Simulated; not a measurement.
Run report: CH4B2F (charge +1), single-point calculation

System: CH4B2F, charge +1.
Method: RKS wB97M-V/def2-TZVPP.

The geometry comes from this level: PBE0-D4/def2-TZVP.

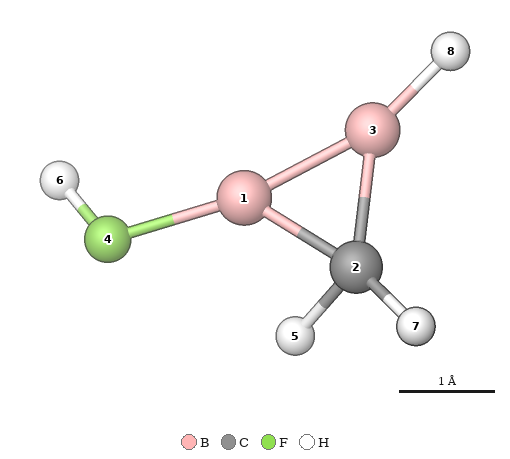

The structure (ball-and-stick view, seen at a tilt; atoms are numbered from 1 in the order of the input).

Input file:
```yaml
crystal:
  periodic: [false, false, false]
  atoms:
    - {symbol: B, position_ang: [0.004381, 0.145542, -0.448519]}
    - {symbol: C, position_ang: [0.210417, -0.060401, 0.998726]}
    - {symbol: B, position_ang: [0.126292, -1.290155, 0.061085]}
    - {symbol: F, position_ang: [-0.290493, 1.393690, -1.265661]}
    - {symbol: H, position_ang: [-0.556263, 0.775105, 0.855783]}
    - {symbol: H, position_ang: [-0.570240, 1.213728, -2.158583]}
    - {symbol: H, position_ang: [0.587105, 0.062012, 2.009164]}
    - {symbol: H, position_ang: [0.471965, -2.408790, 0.152304]}
basis:
  gaussian: {orbitals: def2-TZVPP}
total_charge: 1
hamiltonian: {xc: {name: wB97M-V}}
```

Hardware: 2 threads of Arm Neoverse V1, 95 GiB of memory available, shared host.

Run as:
```bash
dft run in.yaml --threads 2 --pin off --events-out ev --progress --plain --max-ram 4352MiB
```

Log:
```
Functional definition: wB97M-V
  name "wB97M-V"
  cite "Mardirossian & Head-Gordon, J. Chem. Phys. 144, 214110 (2016) doi:10.1063/1.4952647"
  cite "Becke, J. Chem. Phys. 107, 8554 (1997) doi:10.1063/1.475007"
  cite "Vydrov & Van Voorhis, J. Chem. Phys. 133, 244103 (2010) doi:10.1063/1.3521275"
  # Of w^i u^j: cxij and so on, Table III.
  parameter omega = 0.3/bohr
  parameter cx = 0.15
  parameter cx01 = 1.007
  parameter cx10 = 0.259
  parameter css00 = 0.443
  parameter css04 = -1.437
  parameter css10 = -4.535
  parameter css20 = -3.390
  parameter css43 = 4.278
  parameter cos00 = 1.000
  parameter cos10 = 1.358
  parameter cos20 = 2.924
  parameter cos21 = -8.812
  parameter cos60 = -1.390
  parameter cos61 = 9.142
  parameter b = 6.0
  parameter c = 0.01
  gx(w, u) = 1 - cx + cx01*u + cx10*w
  gss(w, u) = css00 + css04*u^4 + css10*w + css20*w^2 + css43*w^4*u^3
  gos(w, u) = cos00 + cos10*w + (cos20 + cos21*u)*w^2 + (cos60 + cos61*u)*w^6
  exchange = spin_sum(e_x_unif_sr(omega)*gx(b97_w, b97_u_x)) + cx*exact_x_sr(omega) + exact_x_lr(omega)
  correlation = spin_sum(e_c_pw_mod_same_spin*gss(b97_w, b97_u_same))
      + integral(e_c_pw_mod_opposite_spin*gos(b97_w_opposite, b97_u_opposite)) + vv10(b, c)
910 factors; their error is unknown
242 factors; integrals over basis functions are off by at most 1.0e-5 eV
mean field evaluation 1: about -5152.1489 eV, gradient 6.7e1 eV
mean field evaluation 2: about -5155.0915 eV, gradient 5.6e1 eV
mean field evaluation 4: about -5160.4069 eV, gradient 2.2e0 eV
mean field evaluation 8: about -5160.4244 eV, gradient 5.0e-2 eV
mean field evaluation 16: about -5160.4218 eV, gradient 5.5e-5 eV
mean field -5160.42182793 eV, -189.6420043170 hartree, gradient 5.5e-5 eV, S^2 0.000000; 0 other end points of the search recorded, 0 dependent functions left out
reference -5160.42187530 eV, -189.6420060578 hartree; 14, 14 occupied and 166, 166 virtual orbitals, 910 factors
Total energy: -5160.42187530 eV, -189.6420060578 hartree
```

Results in brief:

| quantity | value |
| --- | --- |
| outcome | converged |
| total energy | −5160.4219 eV |
| SCF solution under orbital rotations | stable |
| wall time | 8 s (CPU time 15 s) |
| peak memory | 0.41 GiB |
